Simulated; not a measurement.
# Se_N in Si3N4 (P6_3/m), charge 0

Wanted: the geometry of Se_N at charge 0 in Si3N4 (P6_3/m), and the states that it brings. We take a cell of 126 host atoms with 1 N taken out and 1 Se put in.

Method: plane-wave PAW DFT, PBEsol; relaxation and single points of a defect supercell.

## (1) Starting point

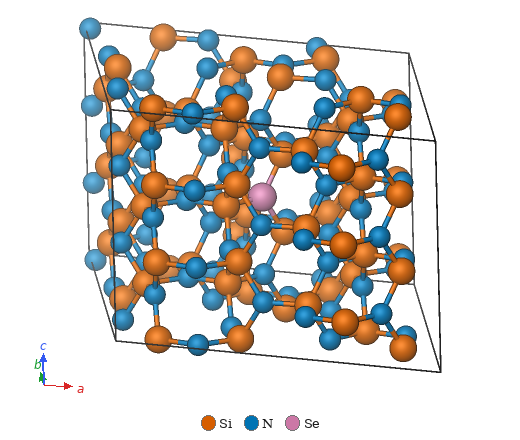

Start, viewed slightly off an axis; silicon orange, nitrogen blue, selenium pink. Bonds to atoms that aren't drawn are left out. Some periodic images of atoms are drawn too.

The cell holds 126 atoms: 54 Si, 71 N and 1 Se. Cell: a = 13.206 Å, b = 13.206 Å, c = 8.731 Å, α = 90.0°, β = 90.0°, γ = 120.0°. It derives from Si3N4 (space group P6_3/m). Nearest the centre at fractional (0.576, 0.453, 0.583): Se83 at 0.00 Å, Si101 at 1.74 Å, Si59 at 1.74 Å, Si56 at 1.74 Å, N62 at 2.78 Å, N123 at 2.82 Å, N81 at 2.82 Å, N116 at 2.82 Å.

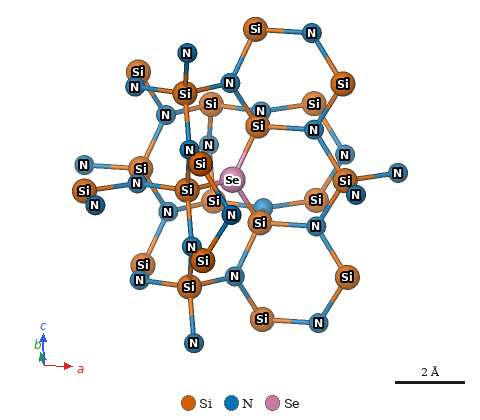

The atoms within 5 Å of the centre.

The host's dielectric constants go in as inputs: (4.29, 4.29, 4.37) for the electrons alone, (8.29, 8.29, 8.25) with the ions, from a response run on this crystal (DFPT, PBEsol) at that run's own cell.

The cell's shortest repeat is 8.7 Å.

Spin is on, and the cell's moment is fixed at 1 μB.

## (2) Relaxation, PBEsol

Each atom starts 0.05 Å or so off its site in a random direction: a symmetric start keeps its symmetry, and would miss off-centre moves and Jahn–Teller distortions. Forces are taken at one point at (¼, ¼, ¼). The electron count is odd, so at least one spin is unpaired; this run locks the moment at 1 μB.

q0_M1.relax/input.yaml

```yaml
crystal:
  lattice:
    - [11.43668588, 6.60297367, 0.0]
    - [-11.43668588, 6.60297367, 0.0]
    - [0.0, 0.0, 8.73076733]
  atoms:
    - { symbol: Si, position: [0.01950046, 0.80655545, 0.25] }
    - { symbol: Si, position: [0.3528338, 0.47322211, 0.25] }
    - { symbol: Si, position: [0.68616713, 0.13988878, 0.25] }
    - { symbol: Si, position: [0.21294502, 0.01950046, 0.08333333] }
    - { symbol: Si, position: [0.54627835, 0.68616713, 0.08333333] }
    - { symbol: Si, position: [0.87961168, 0.3528338, 0.08333333] }
    - { symbol: Si, position: [0.13988878, 0.45372165, 0.08333333] }
    - { symbol: Si, position: [0.47322211, 0.12038832, 0.08333333] }
    - { symbol: Si, position: [0.80655545, 0.78705498, 0.08333333] }
    - { symbol: Si, position: [0.19344455, 0.21294502, 0.25] }
    - { symbol: Si, position: [0.52677789, 0.87961168, 0.25] }
    - { symbol: Si, position: [0.86011122, 0.54627835, 0.25] }
    - { symbol: Si, position: [0.12038832, 0.6471662, 0.25] }
    - { symbol: Si, position: [0.45372165, 0.31383287, 0.25] }
    - { symbol: Si, position: [0.78705498, 0.98049954, 0.25] }
    - { symbol: Si, position: [0.31383287, 0.86011122, 0.08333333] }
    - { symbol: Si, position: [0.6471662, 0.52677789, 0.08333333] }
    - { symbol: Si, position: [0.98049954, 0.19344455, 0.08333333] }
    - { symbol: "N", position: [0.0, 0.66666667, 0.25] }
    - { symbol: "N", position: [0.33333333, 0.33333333, 0.25] }
    - { symbol: "N", position: [0.66666667, 0.0, 0.25] }
    - { symbol: "N", position: [0.0, 0.33333333, 0.08333333] }
    - { symbol: "N", position: [0.33333333, 0.0, 0.08333333] }
    - { symbol: "N", position: [0.66666667, 0.66666667, 0.08333333] }
    - { symbol: "N", position: [0.21345843, 0.45653274, 0.25] }
    - { symbol: "N", position: [0.54679176, 0.12319941, 0.25] }
    - { symbol: "N", position: [0.8801251, 0.78986608, 0.25] }
    - { symbol: "N", position: [0.09025902, 0.8801251, 0.08333333] }
    - { symbol: "N", position: [0.42359235, 0.54679176, 0.08333333] }
    - { symbol: "N", position: [0.75692569, 0.21345843, 0.08333333] }
    - { symbol: "N", position: [0.12319941, 0.57640765, 0.08333333] }
    - { symbol: "N", position: [0.45653274, 0.24307431, 0.08333333] }
    - { symbol: "N", position: [0.78986608, 0.90974098, 0.08333333] }
    - { symbol: "N", position: [0.21013392, 0.09025902, 0.25] }
    - { symbol: "N", position: [0.54346726, 0.75692569, 0.25] }
    - { symbol: "N", position: [0.87680059, 0.42359235, 0.25] }
    - { symbol: "N", position: [0.1198749, 0.21013392, 0.08333333] }
    - { symbol: "N", position: [0.45320824, 0.87680059, 0.08333333] }
    - { symbol: "N", position: [0.78654157, 0.54346726, 0.08333333] }
    - { symbol: "N", position: [0.24307431, 0.78654157, 0.25] }
    - { symbol: "N", position: [0.57640765, 0.45320824, 0.25] }
    - { symbol: "N", position: [0.90974098, 0.1198749, 0.25] }
    - { symbol: Si, position: [0.01950046, 0.80655545, 0.58333333] }
    - { symbol: Si, position: [0.3528338, 0.47322211, 0.58333333] }
    - { symbol: Si, position: [0.68616713, 0.13988878, 0.58333333] }
    - { symbol: Si, position: [0.21294502, 0.01950046, 0.41666667] }
    - { symbol: Si, position: [0.54627835, 0.68616713, 0.41666667] }
    - { symbol: Si, position: [0.87961168, 0.3528338, 0.41666667] }
    - { symbol: Si, position: [0.13988878, 0.45372165, 0.41666667] }
    - { symbol: Si, position: [0.47322211, 0.12038832, 0.41666667] }
    - { symbol: Si, position: [0.80655545, 0.78705498, 0.41666667] }
    - { symbol: Si, position: [0.19344455, 0.21294502, 0.58333333] }
    - { symbol: Si, position: [0.52677789, 0.87961168, 0.58333333] }
    - { symbol: Si, position: [0.86011122, 0.54627835, 0.58333333] }
    - { symbol: Si, position: [0.12038832, 0.6471662, 0.58333333] }
    - { symbol: Si, position: [0.45372165, 0.31383287, 0.58333333] }
    - { symbol: Si, position: [0.78705498, 0.98049954, 0.58333333] }
    - { symbol: Si, position: [0.31383287, 0.86011122, 0.41666667] }
    - { symbol: Si, position: [0.6471662, 0.52677789, 0.41666667] }
    - { symbol: Si, position: [0.98049954, 0.19344455, 0.41666667] }
    - { symbol: "N", position: [0.0, 0.66666667, 0.58333333] }
    - { symbol: "N", position: [0.33333333, 0.33333333, 0.58333333] }
    - { symbol: "N", position: [0.66666667, 0.0, 0.58333333] }
    - { symbol: "N", position: [0.0, 0.33333333, 0.41666667] }
    - { symbol: "N", position: [0.33333333, 0.0, 0.41666667] }
    - { symbol: "N", position: [0.66666667, 0.66666667, 0.41666667] }
    - { symbol: "N", position: [0.21345843, 0.45653274, 0.58333333] }
    - { symbol: "N", position: [0.54679176, 0.12319941, 0.58333333] }
    - { symbol: "N", position: [0.8801251, 0.78986608, 0.58333333] }
    - { symbol: "N", position: [0.09025902, 0.8801251, 0.41666667] }
    - { symbol: "N", position: [0.42359235, 0.54679176, 0.41666667] }
    - { symbol: "N", position: [0.75692569, 0.21345843, 0.41666667] }
    - { symbol: "N", position: [0.12319941, 0.57640765, 0.41666667] }
    - { symbol: "N", position: [0.45653274, 0.24307431, 0.41666667] }
    - { symbol: "N", position: [0.78986608, 0.90974098, 0.41666667] }
    - { symbol: "N", position: [0.21013392, 0.09025902, 0.58333333] }
    - { symbol: "N", position: [0.54346726, 0.75692569, 0.58333333] }
    - { symbol: "N", position: [0.87680059, 0.42359235, 0.58333333] }
    - { symbol: "N", position: [0.1198749, 0.21013392, 0.41666667] }
    - { symbol: "N", position: [0.45320824, 0.87680059, 0.41666667] }
    - { symbol: "N", position: [0.78654157, 0.54346726, 0.41666667] }
    - { symbol: "N", position: [0.24307431, 0.78654157, 0.58333333] }
    - { symbol: Se, position: [0.57640765, 0.45320824, 0.58333333] }
    - { symbol: "N", position: [0.90974098, 0.1198749, 0.58333333] }
    - { symbol: Si, position: [0.01950046, 0.80655545, 0.91666667] }
    - { symbol: Si, position: [0.3528338, 0.47322211, 0.91666667] }
    - { symbol: Si, position: [0.68616713, 0.13988878, 0.91666667] }
    - { symbol: Si, position: [0.21294502, 0.01950046, 0.75] }
    - { symbol: Si, position: [0.54627835, 0.68616713, 0.75] }
    - { symbol: Si, position: [0.87961168, 0.3528338, 0.75] }
    - { symbol: Si, position: [0.13988878, 0.45372165, 0.75] }
    - { symbol: Si, position: [0.47322211, 0.12038832, 0.75] }
    - { symbol: Si, position: [0.80655545, 0.78705498, 0.75] }
    - { symbol: Si, position: [0.19344455, 0.21294502, 0.91666667] }
    - { symbol: Si, position: [0.52677789, 0.87961168, 0.91666667] }
    - { symbol: Si, position: [0.86011122, 0.54627835, 0.91666667] }
    - { symbol: Si, position: [0.12038832, 0.6471662, 0.91666667] }
    - { symbol: Si, position: [0.45372165, 0.31383287, 0.91666667] }
    - { symbol: Si, position: [0.78705498, 0.98049954, 0.91666667] }
    - { symbol: Si, position: [0.31383287, 0.86011122, 0.75] }
    - { symbol: Si, position: [0.6471662, 0.52677789, 0.75] }
    - { symbol: Si, position: [0.98049954, 0.19344455, 0.75] }
    - { symbol: "N", position: [0.0, 0.66666667, 0.91666667] }
    - { symbol: "N", position: [0.33333333, 0.33333333, 0.91666667] }
    - { symbol: "N", position: [0.66666667, 0.0, 0.91666667] }
    - { symbol: "N", position: [0.0, 0.33333333, 0.75] }
    - { symbol: "N", position: [0.33333333, 0.0, 0.75] }
    - { symbol: "N", position: [0.66666667, 0.66666667, 0.75] }
    - { symbol: "N", position: [0.21345843, 0.45653274, 0.91666667] }
    - { symbol: "N", position: [0.54679176, 0.12319941, 0.91666667] }
    - { symbol: "N", position: [0.8801251, 0.78986608, 0.91666667] }
    - { symbol: "N", position: [0.09025902, 0.8801251, 0.75] }
    - { symbol: "N", position: [0.42359235, 0.54679176, 0.75] }
    - { symbol: "N", position: [0.75692569, 0.21345843, 0.75] }
    - { symbol: "N", position: [0.12319941, 0.57640765, 0.75] }
    - { symbol: "N", position: [0.45653274, 0.24307431, 0.75] }
    - { symbol: "N", position: [0.78986608, 0.90974098, 0.75] }
    - { symbol: "N", position: [0.21013392, 0.09025902, 0.91666667] }
    - { symbol: "N", position: [0.54346726, 0.75692569, 0.91666667] }
    - { symbol: "N", position: [0.87680059, 0.42359235, 0.91666667] }
    - { symbol: "N", position: [0.1198749, 0.21013392, 0.75] }
    - { symbol: "N", position: [0.45320824, 0.87680059, 0.75] }
    - { symbol: "N", position: [0.78654157, 0.54346726, 0.75] }
    - { symbol: "N", position: [0.24307431, 0.78654157, 0.91666667] }
    - { symbol: "N", position: [0.57640765, 0.45320824, 0.91666667] }
    - { symbol: "N", position: [0.90974098, 0.1198749, 0.91666667] }
  host:
    repeats: [1, 1, 3]
    atoms:
      - { symbol: Si, position: [0.01950046, 0.80655545, 0.75] }
      - { symbol: Si, position: [0.3528338, 0.47322211, 0.75] }
      # ... 40 more atoms of the perfect host
basis:
  ecutwfc: 420
  xc_grid: 2
hamiltonian:
  xc: pbesol
  pseudopotentials: { kind: paw, paw: { folder: soft_1 }, xc_functional: pbe }
kpoints:
  mp_grid: { grid: [1, 1, 1], shift: [0.25, 0.25, 0.25] }
magnetization:
  spin_polarized: true
  initial_magnetization: 1
  spin_locking: { lock_magnetization: hard }
scf:
  occupations: { method: fixed }
  max_iter: 80
output:
  forces: true
  charged_corrections:
    epsilon: [4.29, 4.29, 4.37]
    static_epsilon: [8.29, 8.29, 8.25]
    defect_position: [0.576408, 0.453208, 0.583333]
relax:
  f_tol: 0.02
  max_steps: 80
  random_displacement: { amplitude: 0.05, seed: 2009 }
checkpoint:
  write: "../q0_M1.relax.run"
  compress: false
  write_wavefunctions: true
  write_every: 100000
```

Command:

```
$ dft run input.yaml --threads 4 --pin off --max-ram 15073MiB --backend cpu --events-out ev --progress --plain --runs-dir out
```

Numbers of over 12 decimals in the logs are rounded to 6 here.

The log of the run:

```text
[... repeated set-up lines and file paths are left out, and long positions are rounded to six places ...]
Engine: dft, aarch64-unknown-linux-gnu
Pseudopotentials: kind: paw
Pseudopotential: Si, paw, valence charge 4, recommended cutoff 420 eV (normal), soft_1/Si.paw
Pseudopotential: N, paw, valence charge 5, recommended cutoff 420 eV (normal), soft_1/N.paw
Pseudopotential: Se, paw, valence charge 16, recommended cutoff 420 eV (normal), soft_1/Se.paw
Functional definition: PBEsol
  exchange = pbesol_x
  correlation = pbesol_c
Crystal: 126 atoms, lattice volume = 1318.628 Å³
Basis set: ecut = 420 eV, 25805 PW (Γ), exchange–correlation on 180×180×120 points (8 copies of the dense FFT grid, shifted against one another)
Bands: 420, of which v1, the nominal top of the filled ones, is band 294 counted from 1 (293 counted from 0)
Symmetry: 1 space group operations
k-points: 1
Non-local potential: Si, projectors of the file, l = 0: 2, l = 1: 2, l = 2: 1
Non-local potential: N, projectors of the file, l = 0: 2, l = 1: 2, l = 2: 1
Non-local potential: Se, projectors of the file, l = 0: 2, l = 1: 2, l = 2: 3, l = 3: 1
PAW form: soft (Blöchl's): semilocal exchange-correlation on the pseudo side does not see the compensation charge
PAW frozen core: Si, regenerated for the run's functional, and the local potential with it (the file was generated under x = pbe(κ = 0.804, μ = 0.219515), c = pbe(β = 0.066725))
PAW frozen core: N, regenerated for the run's functional, and the local potential with it (the file was generated under x = pbe(κ = 0.804, μ = 0.219515), c = pbe(β = 0.066725))
PAW frozen core: Se, regenerated for the run's functional, and the local potential with it (the file was generated under x = pbe(κ = 0.804, μ = 0.219515), c = pbe(β = 0.066725))
PAW one-centre angular grid: Si, 110 points (default); XC on 64 Gauss nodes
PAW one-centre angular grid: N, 110 points (default); XC on 64 Gauss nodes
PAW one-centre angular grid: Se, 590 points (default); XC on 64 Gauss nodes
Initial density: superposition of atomic densities (chi_scale 0.1, normalization cell, long waves kept (reshape's long-wave potential 0.23 eV rms))
Starting moments: Σ|m| = 1 μB on 126 of 126 sites
Initial wavefunctions: pseudopotential atomic-orbital guess
Functional: x = pbesol(κ = 0.804, μ = 0.123457), c = pbesol(β = 0.046)
SCF iter   1: F=—  HF=-66081.445963 eV  |F-HF|=—  |Δ(HF+E_count)|=         —  Δρ=7.37e-2 (↑7.34e-2 ↓7.37e-2)  dr2=3.00e2  dr2_m=9.93e-2  M=1.000 μB ∫|m|=1.030 μB  β_m=0.30  ethr=3.10e-3  ⟨swp⟩=7.0  Hψ=3318  notcnv=0  defer=246
preconditioner: auto → Resta (q_TF=auto, 2.384 Å⁻¹)  ε∞=3.6  [insulator: Δε(μ)=0.698 eV  Ē_g=15.350 eV  n_scr=282 (ndim 8)  ℏωp=24.6 eV  f_vac=0.010  ε∞_Penn≈3.6]
spin=Collinear: Resta preconditioning applied to the charge; magnetization (m = ρ↑ − ρ↓) channel mixes plain (no charge-response kernel on spin).
SCF iter   2: F=—  HF=-66008.971611 eV  |F-HF|=—  |Δ(HF+E_count)|=    7.25e1  Δρ=3.79e-2 (↑3.78e-2 ↓3.79e-2)  dr2=7.71e1  dr2_m=4.78e-2  M=1.000 μB ∫|m|=1.025 μB  β_m=0.44  ethr=3.10e-3  ⟨swp⟩=3.0  Hψ=1440  notcnv=0  defer=248
SCF iter   3: F=—  HF=-65987.012356 eV  |F-HF|=—  |Δ(HF+E_count)|=    2.20e1  Δρ=1.39e-2 (↑1.39e-2 ↓1.38e-2)  dr2=5.40e0  dr2_m=7.54e-3  M=1.000 μB ∫|m|=1.377 μB  β_m=0.70  ethr=3.10e-3  ⟨swp⟩=3.5  Hψ=1755  notcnv=0  defer=248
SCF iter   4: F=—  HF=-65986.078902 eV  |F-HF|=—  |Δ(HF+E_count)|=   9.33e-1  Δρ=1.66e-3 (↑1.36e-3 ↓1.66e-3)  dr2=1.04e-1  dr2_m=1.56e-3  M=1.000 μB ∫|m|=1.198 μB  β_m=0.78  ethr=9.20e-4  ⟨swp⟩=3.5  Hψ=1186  notcnv=0  defer=249
SCF iter   5: F=—  HF=-65986.113263 eV  |F-HF|=—  |Δ(HF+E_count)|=   3.44e-2  Δρ=6.32e-4 (↑6.29e-4 ↓6.32e-4)  dr2=2.37e-2  dr2_m=2.42e-4  M=1.000 μB ∫|m|=1.116 μB  β_m=0.84  ethr=1.77e-5  ⟨swp⟩=4.0  Hψ=1565  notcnv=0  defer=249
[...]
relax step  10: F+E_penalty+E_count = -66003.22863014 eV  Δ(F+E_penalty+E_count) = +2.476e-2 eV  max|allowed force component| = 2.680e-1 eV/Å  Δτ_max = 0.0514 Å  (7 SCF iters, dr2 threshold 6.37e-7 eV, rejected (line search))
relax step  12: F+E_penalty+E_count = -66003.25791879 eV  Δ(F+E_penalty+E_count) = -7.671e-4 eV  max|allowed force component| = 3.764e-2 eV/Å  Δτ_max = 0.0088 Å  (6 SCF iters, accepted)
relax step  14: F+E_penalty+E_count = -66003.25860126 eV  Δ(F+E_penalty+E_count) = -1.634e-4 eV  max|allowed force component| = 1.940e-2 eV/Å  Δτ_max = 0.0049 Å  (5 SCF iters, accepted)
NSCF: frozen V_eff on 1 k-points
[...]
SCF converged after 5 iterations
Magnetization: 1.0000 μB (294.0000 up, 293.0000 down)
Absolute magnetization: 1.0396 μB (∫|ρ↑−ρ↓|, with the PAW one-centre terms)
Spin contamination: 0.0015 ħ² per cell (⟨S²⟩ above its minimum at these occupations)
Per-site moments (μB) at R_I (Å): [(0.000169106, 0.713849), (7.12310353876574e-5, 0.713228), (3.778433889025347e-5, 0.714598), [... 123 left out ...]
Free energy (F): -66003.258601 eV
Harris-Foulkes:  -66003.258601 eV  (|F-HF|=2.50e-8)
Internal energy: -66003.258601 eV  (E = F + TS)
E sigma→0 (E₀):  -66003.258601 eV
Fermi energy:    11.060203 (↑ 11.060203, ↓ 8.085407) eV
--- Per-component energies (eV) ---
  E_band       = 189.588073
  E_kinetic    = 11961.196814
  E_local      = -20855.564582  (includes V_loc(G=0)·N_el)
  E_nonlocal   = 3289.143584
  E_hartree    = 7861.250279
  E_xc         = -7410.166576
  E_vxc        = -8160.572078  (∫ρ·V_xc dr)
  E_paw        = -37759.079450  (= ΣΔE_a)
  E_vpaw       = -1767.180569  (= ΣTr[D̂ρ^β])
  E_aug_tail   = 0.063414  (compensation charges beyond the density's cutoff)
  E_ewald      = -23094.809830
  E_core_change = 4.707745  (= ΣΔE_core)
  E_smearing   = -0.000000  (= −TS)
  E_closure    = -0.000000  (closes the sum)
  Σ components = -66003.258601   (vs F -66003.258601, Δ=0.00e0)
--- Forces (eV/Å), atoms counted from 1 ---
  atom   1  Si     0.00011312    -0.00017672    -0.00162928
  atom   2  Si     0.00299294     0.00298915     0.00019964
  [... 53 atoms left out ...]
  atom  56  Si    -0.00337481     0.00485089    -0.01768922
  [... 2 atoms left out ...]
  atom  59  Si    -0.00240738    -0.01130887    -0.01163837
  [... 2 atoms left out ...]
  atom  62  N      0.00948160    -0.00748363     0.00084926
  [... 11 atoms left out ...]
  atom  74  N     -0.00945970     0.00168735     0.00846212
  [... 6 atoms left out ...]
  atom  81  N      0.00418045     0.00192958    -0.01341847
  [... 1 atom left out ...]
  atom  83  Se     0.00161046     0.00232039     0.00153448
  [... 17 atoms left out ...]
  atom 101  Si    -0.00363903     0.00602395     0.00842152
  [... 6 atoms left out ...]
  atom 108  N     -0.00113352    -0.00582429    -0.00285602
  [... 7 atoms left out ...]
  atom 116  N      0.00527087    -0.00802314    -0.00088472
  [... 6 atoms left out ...]
  atom 123  N     -0.00158953    -0.00167180     0.01146243
  [... 3 atoms left out ...]
  max |Σ_I F_I| component: 3.19e-5 eV/Å
--- Band table (eV) ---
  k-point 0 ↑: bands = ["-38.3415", "-38.3369", "-38.2612", "-38.2344", [... 412 left out ...] "17.2581", "17.2855", "17.3150", "17.3507"]
  k-point 0 ↓: bands = ["-38.3406", "-38.3359", "-38.2602", "-38.2331", [... 412 left out ...] "17.2665", "17.2962", "17.3231", "17.3616"]
--- Relaxed structure (14 steps of the walk, 13 accepted, 0 SCFs on fresh bases) ---
  F+E_penalty+E_count = -66003.25860126 eV   max|allowed force component| = 1.940e-2 eV/Å
  atoms:
    - { symbol: Si, position: [0.021371, 0.808855, 0.249424] }
    - { symbol: Si, position: [0.353151, 0.473034, 0.249467] }
    [... 53 atoms left out ...]
    - { symbol: Si, position: [0.410605, 0.272487, 0.582275] }
    [... 2 atoms left out ...]
    - { symbol: Si, position: [0.658819, 0.536457, 0.394507] }
    [... 2 atoms left out ...]
    - { symbol: N, position: [0.320751, 0.329165, 0.582743] }
    [... 11 atoms left out ...]
    - { symbol: N, position: [0.440047, 0.229066, 0.408186] }
    [... 6 atoms left out ...]
    - { symbol: N, position: [0.798774, 0.557300, 0.411334] }
    [... 1 atom left out ...]
    - { symbol: Se, position: [0.595320, 0.419302, 0.593471] }
    [... 17 atoms left out ...]
    - { symbol: Si, position: [0.668316, 0.546459, 0.797227] }
    [... 6 atoms left out ...]
    - { symbol: N, position: [0.668703, 0.673154, 0.747004] }
    [... 7 atoms left out ...]
    - { symbol: N, position: [0.434612, 0.223909, 0.755967] }
    [... 6 atoms left out ...]
    - { symbol: N, position: [0.801518, 0.556228, 0.752473] }
    [... 3 atoms left out ...]
```

Elapsed: 14 min, on 4 threads of Arm Neoverse V1, shared host; peak memory 5.7 GiB; 56 min of CPU time.

(Continued in part 2 of 2.)

[Logs are printed without paths, hosts, clocks, repeated set-up lines and the standing remarks that a program may print on its own settings, such as how far it seeks lower states.]

[Hosts, paths, dates, database ids (printed as entryN), source tags and the programs' standing remarks are cut or masked in the printed files.]

[A defect's name tells the site on which it was built; relaxed atoms can leave that site.]

[For some hosts the program warned that the k-mesh of the response run may be too coarse for force constants and the static dielectric constant; such warnings are not shown here.]
